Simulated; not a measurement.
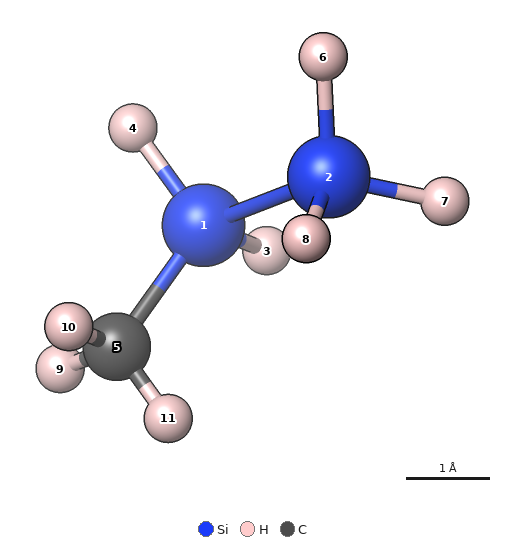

*The starting structure (ball-and-stick view, seen at a tilt; atoms are numbered from 1 in the order of the input).*

Bond lengths as drawn: C–H 1.09 Å, C–Si 1.87 Å, H–Si 1.49 Å and Si–Si 2.35 Å.

Geometry relaxation of CH8Si2

The run: geometry relaxation of CH8Si2. Method and program: RKS PBE0-D4/def2-TZVP.

Figures and captions count atoms from 1; the log counts them from 0 in places.

**Input file**
```yaml
crystal:
  periodic: [false, false, false]
  atoms:
    - {symbol: Si, position_ang: [-0.514888, -1.050483, 0.373042]}
    - {symbol: Si, position_ang: [-0.455801, 1.077527, 1.359442]}
    - {symbol: H, position_ang: [-1.571111, -1.859059, 1.051320]}
    - {symbol: H, position_ang: [0.779723, -1.741501, 0.636466]}
    - {symbol: C, position_ang: [-0.858570, -0.965499, -1.466154]}
    - {symbol: H, position_ang: [0.772284, 1.266532, 2.183687]}
    - {symbol: H, position_ang: [-1.623873, 1.305584, 2.257827]}
    - {symbol: H, position_ang: [-0.480631, 2.151629, 0.326460]}
    - {symbol: H, position_ang: [-0.897733, -1.967613, -1.899104]}
    - {symbol: H, position_ang: [-0.065428, -0.400429, -1.958187]}
    - {symbol: H, position_ang: [-1.813570, -0.472653, -1.661325]}
basis:
  gaussian: {orbitals: def2-TZVP}
hamiltonian: {xc: pbe0, dispersion: d4}
relax: {f_tol: 0.005, max_steps: 200}
```

Launched with:
```bash
dft run in.yaml --threads 8 --pin off --events-out ev --progress --plain --max-ram 19148MiB
```

**The program's output**
```
Functional definition: PBE0
  name "PBE0"
  cite "Adamo & Barone, J. Chem. Phys. 110, 6158 (1999) doi:10.1063/1.478522"
  cite "Perdew, Burke & Ernzerhof, Phys. Rev. Lett. 77, 3865 (1996) doi:10.1103/PhysRevLett.77.3865"
  parent pbe
  parameter a = 0.25
  parameter kappa = 0.804
  parameter beta = 0.06672455060314922
  exchange = (1 - a)*pbe_x(kappa = kappa, mu = beta*pi^2/3) + a*exact_x
  correlation = pbe_c(beta = beta)
1068 factors; their error is unknown
mean field evaluation 1: about -16910.3754 eV, gradient 4.7e1 eV
mean field evaluation 2: about -16908.4238 eV, gradient 5.1e1 eV
mean field evaluation 4: about -16915.3384 eV, gradient 1.2e0 eV
mean field evaluation 8: about -16915.4044 eV, gradient 2.3e-1 eV
mean field evaluation 16: about -16915.4045 eV, gradient 1.8e-5 eV
mean field -16915.40447050 eV, -621.6296486178 hartree, gradient 1.8e-5 eV, S^2 0.000000; 0 other end points of the search recorded, 0 dependent functions left out
the calculation of the forces begins
reference -16915.40450620 eV, -621.6296499299 hartree; 21, 21 occupied and 132, 132 virtual orbitals, 1068 factors
relax step   1: F+E_penalty+E_count = -16915.57774456 eV  Δ(F+E_penalty+E_count) = +0.000e0 eV  max|allowed force component| = 1.568e-1 eV/Å  Δτ_max = 0.0000 Å  (25 SCF iters, accepted)
these checks for a lower state are left out or cut short: starts, cluster_reference, orbital_swaps, neighbouring_geometries, increment
1068 factors; their error is unknown
mean field -16915.40775510 eV, -621.6297693246 hartree, gradient 2.3e-5 eV, S^2 0.000000; 0 other end points of the search recorded, 0 dependent functions left out
[... from here on the field's lines of each further geometry are left out, up to the last ...]
relax step   2: F+E_penalty+E_count = -16915.58127225 eV  Δ(F+E_penalty+E_count) = -3.528e-3 eV  max|allowed force component| = 3.243e-2 eV/Å  Δτ_max = 0.0244 Å  (28 SCF iters, accepted)
relax step   3: F+E_penalty+E_count = -16915.58192810 eV  Δ(F+E_penalty+E_count) = -6.559e-4 eV  max|allowed force component| = 1.804e-2 eV/Å  Δτ_max = 0.0113 Å  (29 SCF iters, accepted)
relax step   4: F+E_penalty+E_count = -16915.58634169 eV  Δ(F+E_penalty+E_count) = -4.414e-3 eV  max|allowed force component| = 1.859e-2 eV/Å  Δτ_max = 0.1163 Å  (26 SCF iters, accepted)
relax step   5: F+E_penalty+E_count = -16915.58686761 eV  Δ(F+E_penalty+E_count) = -5.259e-4 eV  max|allowed force component| = 1.921e-2 eV/Å  Δτ_max = 0.0124 Å  (28 SCF iters, accepted)
relax step   6: F+E_penalty+E_count = -16915.59404870 eV  Δ(F+E_penalty+E_count) = -7.181e-3 eV  max|allowed force component| = 8.353e-2 eV/Å  Δτ_max = 0.1475 Å  (25 SCF iters, accepted)
relax step   7: F+E_penalty+E_count = -16915.59722752 eV  Δ(F+E_penalty+E_count) = -3.179e-3 eV  max|allowed force component| = 1.120e-1 eV/Å  Δτ_max = 0.0813 Å  (27 SCF iters, accepted)
relax step   8: F+E_penalty+E_count = -16915.60015105 eV  Δ(F+E_penalty+E_count) = -2.924e-3 eV  max|allowed force component| = 1.053e-1 eV/Å  Δτ_max = 0.0481 Å  (27 SCF iters, accepted)
relax step   9: F+E_penalty+E_count = -16915.60672862 eV  Δ(F+E_penalty+E_count) = -6.578e-3 eV  max|allowed force component| = 2.060e-1 eV/Å  Δτ_max = 0.1951 Å  (25 SCF iters, accepted)
relax step  10: F+E_penalty+E_count = -16915.61164667 eV  Δ(F+E_penalty+E_count) = -4.918e-3 eV  max|allowed force component| = 1.727e-1 eV/Å  Δτ_max = 0.0519 Å  (26 SCF iters, accepted)
relax step  11: F+E_penalty+E_count = -16915.61794476 eV  Δ(F+E_penalty+E_count) = -6.298e-3 eV  max|allowed force component| = 1.092e-2 eV/Å  Δτ_max = 0.0861 Å  (26 SCF iters, accepted)
relax step  12: F+E_penalty+E_count = -16915.61808285 eV  Δ(F+E_penalty+E_count) = -1.381e-4 eV  max|allowed force component| = 7.397e-2 eV/Å  Δτ_max = 0.0774 Å  (27 SCF iters, accepted)
relax step  13: F+E_penalty+E_count = -16915.62050749 eV  Δ(F+E_penalty+E_count) = -2.425e-3 eV  max|allowed force component| = 5.242e-2 eV/Å  Δτ_max = 0.0721 Å  (25 SCF iters, accepted)
relax step  14: F+E_penalty+E_count = -16915.62112462 eV  Δ(F+E_penalty+E_count) = -6.171e-4 eV  max|allowed force component| = 4.298e-2 eV/Å  Δτ_max = 0.0220 Å  (27 SCF iters, accepted)
relax step  15: F+E_penalty+E_count = -16915.62129957 eV  Δ(F+E_penalty+E_count) = -1.749e-4 eV  max|allowed force component| = 2.940e-2 eV/Å  Δτ_max = 0.0232 Å  (26 SCF iters, accepted)
relax step  16: F+E_penalty+E_count = -16915.62135205 eV  Δ(F+E_penalty+E_count) = -5.248e-5 eV  max|allowed force component| = 8.918e-3 eV/Å  Δτ_max = 0.0144 Å  (28 SCF iters, accepted)
the calculation of the forces begins
reference -16915.44775104 eV, -621.6312391486 hartree; 21, 21 occupied and 132, 132 virtual orbitals, 1068 factors
relax step  17: F+E_penalty+E_count = -16915.62136084 eV  Δ(F+E_penalty+E_count) = -8.790e-6 eV  max|allowed force component| = 1.950e-3 eV/Å  Δτ_max = 0.0047 Å  (22 SCF iters, accepted)
1068 factors; their error is unknown
mean field evaluation 128: about -16915.3874 eV, gradient 2.3e-1 eV
```

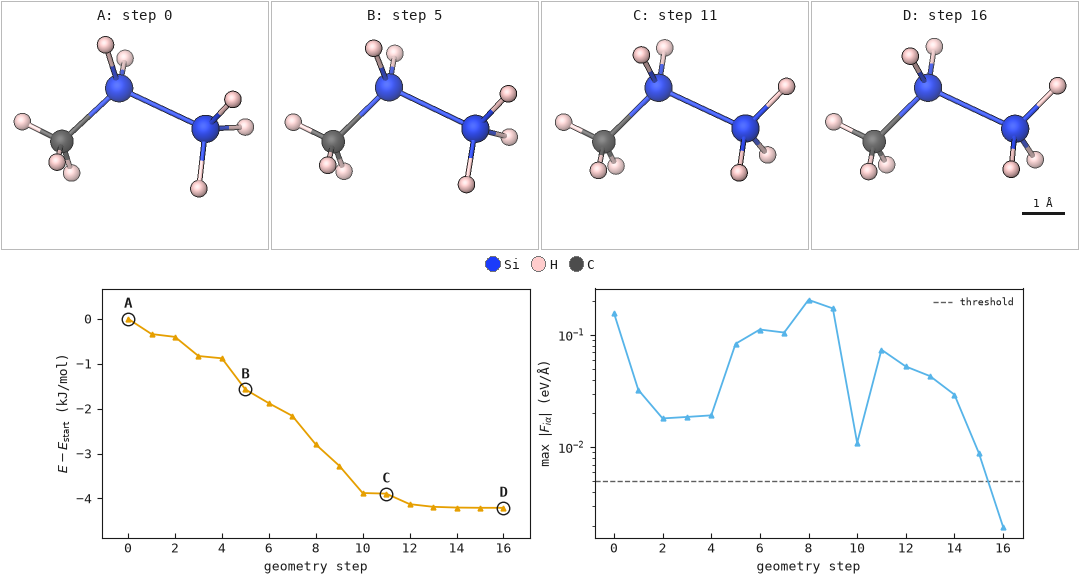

*Frames of the relaxation (ball-and-stick view, seen at a tilt) above the curves, on which the letters mark them (the first geometry is step 0 here and step 1 in the log).*

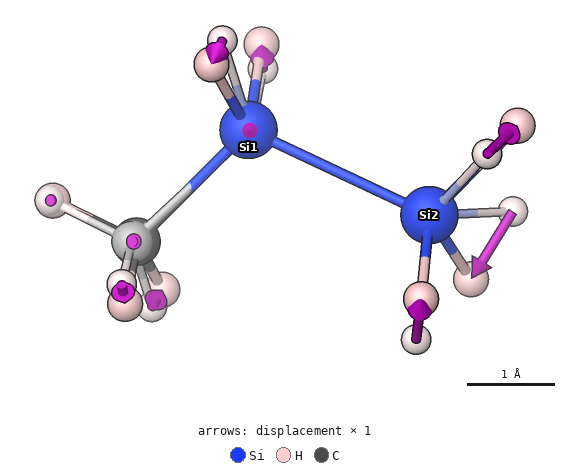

*Start (faint) and end (solid) with the displacements as pink arrows, at true length (ball-and-stick view, seen at a tilt). The two geometries are laid on each other by the best rigid fit.*

H7 moves most after the best rigid fit: 0.92 Å. Largest moves by element: H 0.92 Å, C 0.18 Å, Si 0.16 Å. Distances before and after: Si1–Si2 2.346 → 2.341 Å. Over 16 geometry steps the energy falls by 4.21 kJ/mol. Largest force component: 0.16 eV/Å at the start, 0.0019 eV/Å at the end. (Atoms are counted from 1 in the order of the input.)

```
mean field -16915.44771530 eV, -621.6312378350 hartree, gradient 1.9e-5 eV, S^2 0.000000; 1 other end points of the search recorded, 0 dependent functions left out
the calculation of the forces begins
reference -16915.44775104 eV, -621.6312391486 hartree; 21, 21 occupied and 132, 132 virtual orbitals, 1068 factors
Total energy: -16915.62139658 eV, -621.6376205044 hartree
Atom 0 at    -0.351741    -1.029758     0.339584 Å, force     0.000962     0.001950    -0.000649 eV/Å
Atom 1 at    -0.411889     1.081200     1.349164 Å, force    -0.000266    -0.001352     0.000674 eV/Å
Atom 2 at    -1.134804    -1.982911     1.176556 Å, force    -0.000180     0.000391     0.000996 eV/Å
Atom 3 at     1.059428    -1.509681     0.318576 Å, force     0.000539    -0.001046     0.000124 eV/Å
Atom 4 at    -1.044384    -0.979876    -1.403816 Å, force    -0.000856    -0.000488    -0.001155 eV/Å
Atom 5 at     0.137844     1.029252     2.731267 Å, force    -0.000520     0.000941    -0.000570 eV/Å
Atom 6 at    -1.811764     1.585316     1.419858 Å, force    -0.000237     0.000539     0.000828 eV/Å
Atom 7 at     0.389385     2.059865     0.562373 Å, force     0.000161    -0.001057    -0.000130 eV/Å
Atom 8 at    -1.013241    -1.971937    -1.859814 Å, force    -0.000061     0.001528    -0.000524 eV/Å
Atom 9 at    -0.466290    -0.298013    -2.031283 Å, force    -0.000348    -0.000444     0.000579 eV/Å
Atom 10 at    -2.082142    -0.639420    -1.398991 Å, force     0.000807    -0.000963    -0.000173 eV/Å
Dipole moment:    -0.059405    -0.048679    -0.178925 e Å
```

**Trajectory as extended XYZ (Å, eV, eV/Å), 9 of the 17 frames kept, from step=1 to step=17**
```
11
Properties=species:S:1:pos:R:3:forces:R:3 step=1 energy=-16915.57774
Si   -0.5149   -1.0505    0.3730   -0.0904  -0.1448   0.1304
Si   -0.4558    1.0775    1.3594    0.0023   0.1568   0.1355
H    -1.5711   -1.8591    1.0513    0.0201   0.0329  -0.0102
H     0.7797   -1.7415    0.6365    0.0126   0.0290  -0.0484
C    -0.8586   -0.9655   -1.4662    0.0080  -0.0186   0.0370
H     0.7723    1.2665    2.1837   -0.0132  -0.0304  -0.0461
H    -1.6239    1.3056    2.2578    0.0016  -0.0499  -0.0480
H    -0.4806    2.1516    0.3265    0.0216  -0.0310  -0.0315
H    -0.8977   -1.9676   -1.8991    0.0289   0.0166  -0.0086
H    -0.0654   -0.4004   -1.9582   -0.0251   0.0134  -0.1005
H    -1.8136   -0.4727   -1.6613    0.0338   0.0260  -0.0096
11
Properties=species:S:1:pos:R:3:forces:R:3 step=3 energy=-16915.58193
Si   -0.5186   -1.0544    0.3839    0.0067   0.0000   0.0180
Si   -0.4566    1.0823    1.3660    0.0017  -0.0099  -0.0006
H    -1.5733   -1.8616    1.0607    0.0067  -0.0050  -0.0053
H     0.7846   -1.7363    0.6254   -0.0007   0.0025  -0.0019
C    -0.8570   -0.9611   -1.4591   -0.0127  -0.0002   0.0049
H     0.7735    1.2611    2.1849   -0.0093   0.0029   0.0054
H    -1.6376    1.3014    2.2458    0.0040   0.0067  -0.0099
H    -0.4664    2.1359    0.3121    0.0060  -0.0032   0.0009
H    -0.8917   -1.9612   -1.8967    0.0015  -0.0015  -0.0019
H    -0.0740   -0.3925   -1.9650   -0.0005   0.0036  -0.0048
H    -1.8123   -0.4696   -1.6544   -0.0035   0.0040  -0.0049
11
Properties=species:S:1:pos:R:3:forces:R:3 step=5 energy=-16915.58687
Si   -0.4939   -1.0566    0.3829   -0.0026   0.0041  -0.0100
Si   -0.4519    1.0796    1.3644    0.0022  -0.0012  -0.0061
H    -1.5111   -1.8917    1.0818    0.0022  -0.0056   0.0074
H     0.8300   -1.7110    0.5838    0.0045   0.0068  -0.0030
C    -0.8846   -0.9600   -1.4505    0.0055   0.0192  -0.0060
H     0.7081    1.2309    2.2841   -0.0030  -0.0040   0.0093
H    -1.6952    1.3437    2.1394   -0.0068  -0.0018  -0.0116
H    -0.3423    2.1237    0.3068    0.0124  -0.0012   0.0014
H    -0.9132   -1.9573   -1.8946   -0.0040  -0.0060   0.0037
H    -0.1240   -0.3755   -1.9736   -0.0060  -0.0043   0.0080
H    -1.8516   -0.4818   -1.6211   -0.0044  -0.0060   0.0069
11
Properties=species:S:1:pos:R:3:forces:R:3 step=7 energy=-16915.59723
Si   -0.4501   -1.0570    0.3784   -0.0123   0.0417  -0.0447
Si   -0.4414    1.0783    1.3646   -0.0086   0.0538  -0.0058
H    -1.4038   -1.9359    1.1130    0.0115   0.0026   0.0111
H     0.9062   -1.6642    0.5101   -0.0182   0.0244  -0.0056
C    -0.9320   -0.9581   -1.4362    0.0039  -0.0216  -0.0084
H     0.5796    1.1769    2.4507   -0.0831  -0.0047  -0.0667
H    -1.7793    1.4158    1.9429    0.1120  -0.0304  -0.0601
H    -0.1206    2.1023    0.3207   -0.0071  -0.0695   0.1034
H    -0.9464   -1.9550   -1.8853   -0.0146   0.0311   0.0200
H    -0.2198   -0.3465   -1.9951    0.0108  -0.0021   0.0311
H    -1.9220   -0.5125   -1.5603    0.0056  -0.0254   0.0257
11
Properties=species:S:1:pos:R:3:forces:R:3 step=9 energy=-16915.60673
Si   -0.4137   -1.0390    0.3600   -0.0147  -0.0379  -0.0250
Si   -0.4301    1.0797    1.3597    0.0455   0.1854   0.0746
H    -1.2956   -1.9430    1.1541    0.0186  -0.0017  -0.0173
H     0.9710   -1.5906    0.4320   -0.0237   0.0184  -0.0055
C    -0.9817   -0.9733   -1.4307    0.0036   0.1366  -0.0239
H     0.4220    1.0933    2.5978   -0.1555   0.0109  -0.2060
H    -1.8241    1.4871    1.7400    0.1995  -0.0476  -0.0670
H     0.1103    2.0995    0.3961   -0.0767  -0.1390   0.1776
H    -0.9643   -1.9675   -1.8817    0.0021  -0.0132   0.0081
H    -0.3223   -0.3212   -2.0155   -0.0842  -0.0795   0.0686
H    -2.0010   -0.5809   -1.5082    0.0856  -0.0324   0.0158
11
Properties=species:S:1:pos:R:3:forces:R:3 step=11 energy=-16915.61795
Si   -0.3889   -1.0371    0.3524   -0.0002   0.0001   0.0041
Si   -0.4229    1.0798    1.3533    0.0042   0.0027   0.0062
H    -1.2309   -1.9638    1.1615    0.0038   0.0008   0.0003
H     1.0067   -1.5598    0.3869    0.0031   0.0045  -0.0031
C    -1.0061   -0.9733   -1.4185   -0.0028  -0.0008  -0.0041
H     0.3096    1.0703    2.6489   -0.0070  -0.0026   0.0029
H    -1.8216    1.5220    1.6108   -0.0013  -0.0013  -0.0109
H     0.2192    2.0856    0.4613    0.0070  -0.0027   0.0015
H    -0.9886   -1.9681   -1.8692   -0.0022   0.0024   0.0003
H    -0.3760   -0.3150   -2.0206   -0.0026  -0.0009  -0.0008
H    -2.0302   -0.5966   -1.4634   -0.0019  -0.0022   0.0037
11
Properties=species:S:1:pos:R:3:forces:R:3 step=13 energy=-16915.62051
Si   -0.3607   -1.0300    0.3454   -0.0140  -0.0343  -0.0348
Si   -0.4179    1.0805    1.3517   -0.0011   0.0213  -0.0037
H    -1.1608   -1.9754    1.1758    0.0050  -0.0030  -0.0072
H     1.0470   -1.5225    0.3384   -0.0085   0.0084   0.0058
C    -1.0322   -0.9755   -1.4082   -0.0059  -0.0299   0.0419
H     0.1904    1.0354    2.7114   -0.0196   0.0203  -0.0316
H    -1.8234    1.5664    1.4749    0.0524  -0.0121  -0.0008
H     0.3404    2.0603    0.5211   -0.0167  -0.0056   0.0397
H    -1.0111   -1.9680   -1.8638    0.0134  -0.0037   0.0096
H    -0.4354   -0.3037   -2.0281   -0.0074   0.0179  -0.0101
H    -2.0659   -0.6234   -1.4151    0.0024   0.0206  -0.0088
11
Properties=species:S:1:pos:R:3:forces:R:3 step=15 energy=-16915.62130
Si   -0.3536   -1.0313    0.3407   -0.0003   0.0019   0.0087
Si   -0.4134    1.0802    1.3489   -0.0016   0.0053   0.0107
H    -1.1417   -1.9829    1.1752    0.0014   0.0031  -0.0022
H     1.0564   -1.5150    0.3244   -0.0011   0.0006  -0.0023
C    -1.0409   -0.9775   -1.4046   -0.0037  -0.0294   0.0090
H     0.1525    1.0346    2.7254   -0.0049   0.0001  -0.0106
H    -1.8159    1.5767    1.4352    0.0125  -0.0018  -0.0024
H     0.3743    2.0614    0.5508   -0.0050  -0.0038   0.0041
H    -1.0156   -1.9707   -1.8589    0.0000   0.0060  -0.0018
H    -0.4557   -0.3014   -2.0305    0.0083   0.0143  -0.0123
H    -2.0761   -0.6302   -1.4032   -0.0056   0.0038  -0.0009
11
Properties=species:S:1:pos:R:3:forces:R:3 step=17 energy=-16915.62136
Si   -0.3517   -1.0298    0.3396    0.0010   0.0019  -0.0006
Si   -0.4119    1.0812    1.3492   -0.0003  -0.0014   0.0007
H    -1.1348   -1.9829    1.1766   -0.0002   0.0004   0.0010
H     1.0594   -1.5097    0.3186    0.0005  -0.0010   0.0001
C    -1.0444   -0.9799   -1.4038   -0.0009  -0.0005  -0.0012
H     0.1378    1.0293    2.7313   -0.0005   0.0009  -0.0006
H    -1.8118    1.5853    1.4199   -0.0002   0.0005   0.0008
H     0.3894    2.0599    0.5624    0.0002  -0.0011  -0.0001
H    -1.0132   -1.9719   -1.8598   -0.0001   0.0015  -0.0005
H    -0.4663   -0.2980   -2.0313   -0.0003  -0.0004   0.0006
H    -2.0821   -0.6394   -1.3990    0.0008  -0.0010  -0.0002
```

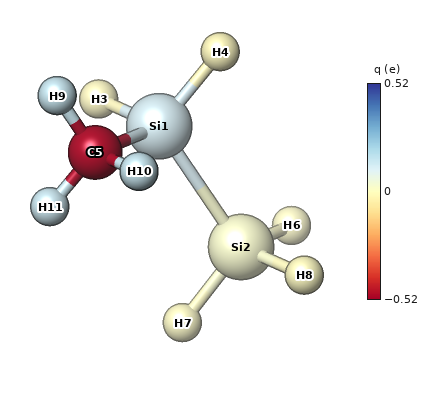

*Mulliken charges, as the colour of each atom (ball-and-stick view, seen at a tilt; atoms are numbered from 1 in the order of the input; Mulliken charges depend strongly on the basis).*

By element: Si +0.02 to +0.13, H −0.02 to +0.15 and C −0.50 e.

**Results in brief**

| quantity | value |
| --- | --- |
| outcome | converged |
| total energy | −16915.6214 eV |
| mean-field energy | −16915.4478 eV |
| dispersion energy | −0.1736 eV |
| SCF solution under orbital rotations | stable |
| largest force (length of the vector) at the end | 0.002 eV/Å |
| dipole moment | 0.94 D |
| hardware | 8 threads of Arm Neoverse V2, 23 GiB of memory available, shared host |
| wall time | 14 s (CPU time 93 s) |
| peak memory | 0.61 GiB |
